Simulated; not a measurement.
# Optical response of selenium

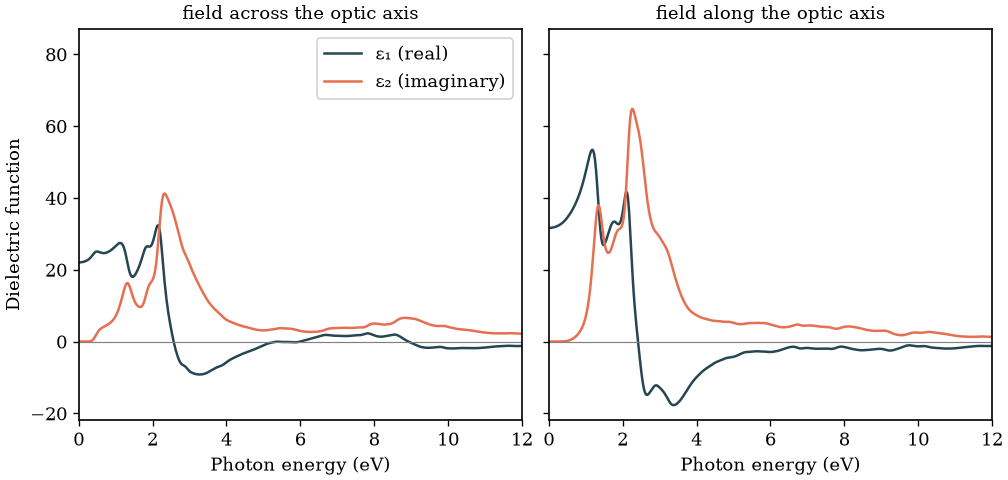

Selenium (Se) in the trigonal space group P3₁21, a = 4.044 Å and c = 5.118 Å. The program computed the response with PBEsol, for independent particles, on a mesh of 9 × 9 × 7 k-points with the bands interpolated in between, with Gaussian lines of 0.17 eV full width.

With the ions held still, the dielectric constant at zero frequency is 22.03 with the field across the optic axis; its root, 4.69, is the refractive index between the lattice vibrations and the gap. ε₂ is largest at 2.3 eV, where it reaches 41.2, with further clear peaks at 1.3 and 8.8 eV. ε₁ first turns negative at 2.6 eV. With the field along the optic axis, ε₁ starts from 31.63 (an index of 5.62). ε₂ is largest at 2.2 eV, where it reaches 64.8, with a further clear peak at 1.3 eV. ε₁ turns negative at 2.4 eV. The smallest vertical gap is 0.46 eV.

Local fields are left out. The gap of PBEsol is as a rule too small: direct transitions that show just above it here may need more energy in the real crystal.

Cost of the run (SCF, optical response and bands, PBEsol, Se, 3 atoms, k-mesh 6×6×5, cutoff 420 eV, dense mesh 9×9×7): 57 s of wall time on 4 threads of Arm Neoverse V2, shared host.
